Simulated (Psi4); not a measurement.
# BLYP/cc-pVTZ run of HCN (hydrogen cyanide)

What is the vertical ionisation energy of HCN (hydrogen cyanide) at BLYP/cc-pVTZ? 

Program for the calculation: Psi4 1.11.

1 further run of the same task is left out (set aside as unsound or not needed).

**Measured values to compare with.**

From NIST CCCBDB, for the gas: vertical ionisation energy 13.61 eV; dipole moment 2.98 D.

The results are compared with them further down.

### 1 The molecule

The species is HCN (3 atoms), meant as a singlet with charge 0. SMILES: `C#N`. Geometry: relaxed at PBE0-D4/def2-TZVP.

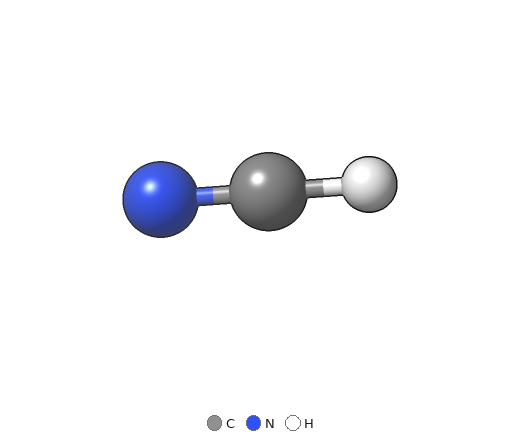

The structure, seen from a chosen angle (carbon grey, nitrogen blue, hydrogen white).

### 2 Energy and forces at BLYP/cc-pVTZ

chn.py

```python
import psi4

psi4.set_memory('1600 MB')
psi4.set_num_threads(1)
psi4.core.set_output_file('output.dat', False)

mol = psi4.geometry("""
0 1
C     -0.01058247    -0.04610932    -0.01058247
N      0.47621098     2.00499942     0.48225811
H     -0.46562852    -1.95889010    -0.47148667
units au
symmetry c1
""")

options = {'basis': 'cc-pVTZ', 'puream': True, 'e_convergence': 1e-09, 'd_convergence': 1e-08, 'scf_type': 'pk', 'dft_radial_points': 99, 'dft_spherical_points': 590}
psi4.set_options(options)

result, w = psi4.gradient('BLYP', molecule=mol, return_wfn=True)
psi4.oeprop(w, 'WIBERG_LOWDIN_INDICES', 'QUADRUPOLE', 'MAYER_INDICES')
print('gradient / Eh bohr^-1')
print(result.np.round(6))
print(f'energy = {w.energy():.10f} Eh')
for k, v in sorted(psi4.core.scalar_variables().items()):
    print(f'{k:45s} {v:18.10f}')
```

The run is started by

```
$ python chn.py
```

output.dat:

```text
gradient() will perform analytic gradient computation.

   => Loading Basis Set <=

    Name: CC-PVTZ
    Role: ORBITAL
    Keyword: BASIS

         ---------------------------------------------------------
                                   SCF
                              RKS Reference
                        1 Threads,   1525 MiB Core
         ---------------------------------------------------------

  ==> Geometry <==

    Molecular point group: c1
    Full point group: Cs

    Geometry (in Bohr), charge = 0, multiplicity = 1:

       Center              X                  Y                   Z               Mass
    ------------   -----------------  -----------------  -----------------  -----------------
         C            0.333734202130    -0.992384315216    -0.000000000000    12.000000000000
         N           -0.356460734738     1.059575166032     0.000000000000    14.003074004430
         H            0.979074334435    -2.905958461982    -0.000000000000     1.007825032230

  Running in c1 symmetry.

  Rotational constants: A = 31953483.78435  B =      1.50005  C =      1.50005 [cm^-1]
  Rotational constants: A = 957941344537.37085  B =  44970.40207  C =  44970.39996 [MHz]
  Nuclear repulsion =   24.044168538358168

  Charge       = 0
  Multiplicity = 1
  Electrons    = 14
  Nalpha       = 7
  Nbeta        = 7

  ==> Algorithm <==

  SCF Algorithm Type is PK.
  DIIS enabled.
  MOM disabled.
  Fractional occupation disabled.
  Guess Type is SAD.
  Energy threshold   = 1.00e-09
  Density threshold  = 1.00e-08
  Integral threshold = 1.00e-12

  ==> Primary Basis <==

  Basis Set: CC-PVTZ
    Blend: CC-PVTZ
    Number of shells: 26
    Number of basis functions: 74
    Number of Cartesian functions: 85
    Spherical Harmonics?: true
    Max angular momentum: 3

  ==> DFT Potential <==

   => LibXC <=

    Version 7.1.2

   => Composite Functional: BLYP <=

    BLYP GGA Exchange-Correlation Functional

    Deriv               =              1
    GGA                 =           TRUE
    Meta                =          FALSE

    Exchange Hybrid     =          FALSE
    MP2 Hybrid          =          FALSE

   => Exchange Functionals <=

    1.0000     XC_GGA_X_B88

   => Correlation Functionals <=

    1.0000     XC_GGA_C_LYP

   => LibXC Density Thresholds  <==

    XC_GGA_C_LYP:  1.00E-14
    XC_GGA_X_B88:  1.00E-15

   => Molecular Quadrature <=

    Radial Scheme          =       TREUTLER
    Pruning Scheme         =           NONE
    Nuclear Scheme         =       TREUTLER

    Blocking Scheme        =         OCTREE
    BS radius alpha        =              1
    Pruning alpha          =              1
    Radial Points          =             99
    Spherical Points       =            590
    Total Points           =         168210
    Total Blocks           =           1308
    Max Points             =            256
    Max Functions          =             74
    Weights Tolerance      =       1.00E-15

  ==> Integral Setup <==

  Using in-core PK algorithm.
   Calculation information:
      Number of atoms:                   3
      Number of AO shells:              26
      Number of primitives:             60
      Number of atomic orbitals:        85
      Number of basis functions:        74

      Integral cutoff                 1.00e-12
      Number of threads:                 1

  Performing in-core PK
  Using 7703400 doubles for integral storage.
  We computed 61776 shell quartets total.
  Whereas there are 61776 unique shell quartets.

  ==> DiskJK: Disk-Based J/K Matrices <==

    J tasked:                  Yes
    K tasked:                   No
    wK tasked:                  No
    Memory [MiB]:              799
    Schwarz Cutoff:          1E-12

  Cached 100.0% of DFT collocation blocks in 0.337 [GiB].

  Minimum eigenvalue in the overlap matrix is 1.0667027660E-03.
  Reciprocal condition number of the overlap matrix is 2.2278477548E-04.
    Using symmetric orthogonalization.

  ==> Pre-Iterations <==

  SCF Guess: Superposition of Atomic Densities via on-the-fly atomic UHF (no occupation information).

   -------------------------
    Irrep   Nso     Nmo
   -------------------------
     A         74      74
   -------------------------
    Total      74      74
   -------------------------

  ==> Iterations <==

                        Total Energy        Delta E     RMS |[F,P]|

   @RKS iter SAD:   -92.93743748549436   -9.29374e+01   0.00000e+00
   @RKS iter   1:   -93.23315766984030   -2.95720e-01   9.20838e-03 ADIIS/DIIS
   @RKS iter   2:   -92.65807531382411    5.75082e-01   1.63430e-02 ADIIS/DIIS
   @RKS iter   3:   -93.33195780744830   -6.73882e-01   6.42125e-03 ADIIS/DIIS
   @RKS iter   4:   -93.43679562785009   -1.04838e-01   1.17939e-03 ADIIS/DIIS
   @RKS iter   5:   -93.43994939949914   -3.15377e-03   1.81517e-04 ADIIS/DIIS
   @RKS iter   6:   -93.44005708372522   -1.07684e-04   2.29326e-05 DIIS
   @RKS iter   7:   -93.44005835436903   -1.27064e-06   2.66171e-06 DIIS
   @RKS iter   8:   -93.44005837149373   -1.71247e-08   3.87570e-07 DIIS
   @RKS iter   9:   -93.44005837188229   -3.88553e-10   4.07908e-08 DIIS
   @RKS iter  10:   -93.44005837188607   -3.78009e-12   2.85325e-09 DIIS
  Energy and wave function converged.

  ==> Post-Iterations <==

   Electrons on quadrature grid:
      Ntotal   =   14.0000000133 ; deviation = 1.325e-08

    Orbital Energies [Eh]
    ---------------------

    Doubly Occupied:

       1A    -14.027898     2A     -9.960637     3A     -0.839409
       4A     -0.549605     5A     -0.328656     6A     -0.324754
       7A     -0.324754

    Virtual:

       8A     -0.024879     9A     -0.024879    10A      0.019820
      11A      0.099830    12A      0.261199    13A      0.261199
      14A      0.311224    15A      0.379745    16A      0.448331
      17A      0.484161    18A      0.484161    19A      0.596406
      20A      0.596406    21A      0.647825    22A      0.647825
      23A      0.721723    24A      0.927914    25A      1.125719
      26A      1.125719    27A      1.136381    28A      1.136381
      29A      1.347829    30A      1.450080    31A      1.615860
      32A      1.615860    33A      1.730048    34A      1.913622
      35A      1.913622    36A      2.112877    37A      2.459969
      38A      2.562820    39A      2.562820    40A      2.575955
      41A      2.575955    42A      2.647737    43A      2.647737
      44A      2.830948    45A      2.830948    46A      2.965930
      47A      2.965930    48A      3.026333    49A      3.140551
      50A      3.140553    51A      3.466734    52A      3.466734
      53A      3.570077    54A      3.875079    55A      3.875079
      56A      3.935012    57A      3.935016    58A      3.948591
      59A      4.406718    60A      4.406718    61A      4.482590
      62A      4.482590    63A      4.587266    64A      4.587266
      65A      4.595228    66A      4.976920    67A      5.191305
      68A      5.191306    69A      5.596863    70A      6.140613
      71A      6.140613    72A      6.309041    73A      8.041792
      74A     14.435920

    Final Occupation by Irrep:
              A
    DOCC [     7 ]
    NA   [     7 ]
    NB   [     7 ]

  @RKS Final Energy:   -93.44005837188607

   => Energetics <=

    Nuclear Repulsion Energy =             24.0441685383581678
    One-Electron Energy =                -173.1844928289858387
    Two-Electron Energy =                  68.2940211372731056
    DFT Exchange-Correlation Energy =     -12.5937552185315056
    Empirical Dispersion Energy =           0.0000000000000000
    VV10 Nonlocal Energy =                  0.0000000000000000
    Total Energy =                        -93.4400583718860673

Computation Completed

Properties will be evaluated at   0.000000,   0.000000,   0.000000 [a0]

Properties computed using the SCF density matrix

 Multipole Moments:

 ------------------------------------------------------------------------------------
     Multipole            Electronic (a.u.)      Nuclear  (a.u.)        Total (a.u.)
 ------------------------------------------------------------------------------------

 L = 1.  Multiply by 2.5417464519 to convert [e a0] to [Debye]
 Dipole X            :         -0.1232668            0.4862544            0.3629876
 Dipole Y            :          0.3653371           -1.4432382           -1.0779011
 Dipole Z            :          0.0000000           -0.0000000            0.0000000
 Magnitude           :                                                    1.1373789

 ------------------------------------------------------------------------------------

	total time  =          8 seconds =       0.13 minutes

         ------------------------------------------------------------
                                   SCF GRAD
         ------------------------------------------------------------

  ==> Geometry <==

    Molecular point group: c1
    Full point group: Cs

    Geometry (in Bohr), charge = 0, multiplicity = 1:

       Center              X                  Y                   Z               Mass
    ------------   -----------------  -----------------  -----------------  -----------------
         C            0.333734202130    -0.992384315216    -0.000000000000    12.000000000000
         N           -0.356460734738     1.059575166032     0.000000000000    14.003074004430
         H            0.979074334435    -2.905958461982    -0.000000000000     1.007825032230

  Nuclear repulsion =   24.044168538358168

  ==> Basis Set <==

  Basis Set: CC-PVTZ
    Blend: CC-PVTZ
    Number of shells: 26
    Number of basis functions: 74
    Number of Cartesian functions: 85
    Spherical Harmonics?: true
    Max angular momentum: 3

  ==> DirectJKGrad: Integral-Direct SCF Gradients <==

    Gradient:                    1
    J tasked:                  Yes
    K tasked:                   No
    wK tasked:                  No
    Integrals threads:           1
    Schwarz Cutoff:          1E-12

  ==> DFT Potential <==

   => LibXC <=

    Version 7.1.2

   => Composite Functional: BLYP <=

    BLYP GGA Exchange-Correlation Functional

    Deriv               =              1
    GGA                 =           TRUE
    Meta                =          FALSE

    Exchange Hybrid     =          FALSE
    MP2 Hybrid          =          FALSE

   => Exchange Functionals <=

    1.0000     XC_GGA_X_B88

   => Correlation Functionals <=

    1.0000     XC_GGA_C_LYP

   => LibXC Density Thresholds  <==

    XC_GGA_C_LYP:  1.00E-14
    XC_GGA_X_B88:  1.00E-15

   => Molecular Quadrature <=

    Radial Scheme          =       TREUTLER
    Pruning Scheme         =           NONE
    Nuclear Scheme         =       TREUTLER

    Blocking Scheme        =         OCTREE
    BS radius alpha        =              1
    Pruning alpha          =              1
    Radial Points          =             99
    Spherical Points       =            590
    Total Points           =         168210
    Total Blocks           =           1308
    Max Points             =            256
    Max Functions          =             74
    Weights Tolerance      =       1.00E-15

  -Total Gradient:
     Atom            X                  Y                   Z
    ------   -----------------  -----------------  -----------------
       1       -0.008386798433     0.024791468277     0.000000000000
       2        0.008853498095    -0.026250888443    -0.000000000000
       3       -0.000466997573     0.001460334137    -0.000000000000

	total time  =          6 seconds =       0.10 minutes

Properties will be evaluated at   0.000000,   0.000000,   0.000000 [a0]
OEProp: No title given, name of density matrix used for the following properties is 'SCF density'

 Multipole Moments:

 ------------------------------------------------------------------------------------
     Multipole            Electronic (a.u.)      Nuclear  (a.u.)        Total (a.u.)
 ------------------------------------------------------------------------------------

 L = 1.  Multiply by 2.5417464519 to convert [e a0] to [Debye]
 Dipole X            :         -0.1232668            0.4862544            0.3629876
 Dipole Y            :          0.3653371           -1.4432382           -1.0779011
 Dipole Z            :          0.0000000           -0.0000000            0.0000000
 Magnitude           :                                                    1.1373789

 L = 2.  Multiply by 1.3450342976 to convert [e a0^2] to [Debye ang]
 Quadrupole XX       :        -11.0594922            2.5163074           -8.5431848
 Quadrupole XY       :          6.9985498           -7.4761835           -0.4776337
 Quadrupole XZ       :         -0.0000000           -0.0000000           -0.0000000
 Quadrupole YY       :        -29.4999555           22.2124511           -7.2875044
 Quadrupole YZ       :          0.0000000            0.0000000            0.0000000
 Quadrupole ZZ       :         -8.7042154            0.0000000           -8.7042154
 Traceless XX        :          5.3617288           -5.7266121           -0.3648832
 Traceless YY        :        -13.0787345           13.9695316            0.8907971
 Traceless ZZ        :          7.7170056           -8.2429195           -0.5259139

 ------------------------------------------------------------------------------------

  Mayer Bond Indices:

  Irrep: 1 Size: 3 x 3

                 1                   2                   3

    1     0.00000000000000     3.17447115591633     0.93426880489555
    2     3.17447115591633     0.00000000000000     0.03575878541393
    3     0.93426880489555     0.03575878541393     0.00000000000000

  Atomic Valences:

 #  #
 Irrep: 1
      1:    4.108739960811878
      2:    3.210229941330262
      3:    0.970027590309479

  Wiberg Bond Indices using Orthogonal Lowdin Orbitals:

  Irrep: 1 Size: 3 x 3

                 1                   2                   3

    1     0.00000000000000     3.47941608860009     1.06043449031013
    2     3.47941608860009     0.00000000000000     0.19731433422429
    3     1.06043449031013     0.19731433422429     0.00000000000000

  Atomic Valences:

 #  #
 Irrep: 1
      1:    4.539850578910215
      2:    3.676730422824377
      3:    1.257748824534414
```

Standard output:

```text
gradient / Eh bohr^-1
[[-0.008387  0.024791  0.      ]
 [ 0.008853 -0.026251 -0.      ]
 [-0.000467  0.00146  -0.      ]]
energy = -93.4400583719 Eh
CURRENT ENERGY                                    -93.4400583719
CURRENT REFERENCE ENERGY                          -93.4400583719
DD SOLVATION ENERGY                                 0.0000000000
DFT FUNCTIONAL TOTAL ENERGY                       -93.4400583719
DFT TOTAL ENERGY                                  -93.4400583719
DFT VV10 ENERGY                                     0.0000000000
DFT XC ENERGY                                     -12.5937552185
GRID ELECTRONS ALPHA                                7.0000000066
GRID ELECTRONS BETA                                 7.0000000066
GRID ELECTRONS TOTAL                               14.0000000133
NUCLEAR REPULSION ENERGY                           24.0441685384
ONE-ELECTRON ENERGY                              -173.1844928290
PCM POLARIZATION ENERGY                             0.0000000000
PE ENERGY                                           0.0000000000
SCF ITERATION ENERGY                              -93.4400583719
SCF ITERATIONS                                     10.0000000000
SCF TOTAL ENERGY                                  -93.4400583719
TWO-ELECTRON ENERGY                                68.2940211373
XC GRID RADIAL POINTS                              99.0000000000
XC GRID SPHERICAL POINTS                          590.0000000000
XC GRID TOTAL POINTS                           168210.0000000000
```

Run time: 17 s. Hardware: 1 thread of Intel Xeon Platinum 8259CL at 2.50GHz (Skylake/Cascade Lake), shared host; peak memory 0.64 GiB.

[end of part 1 of 2]
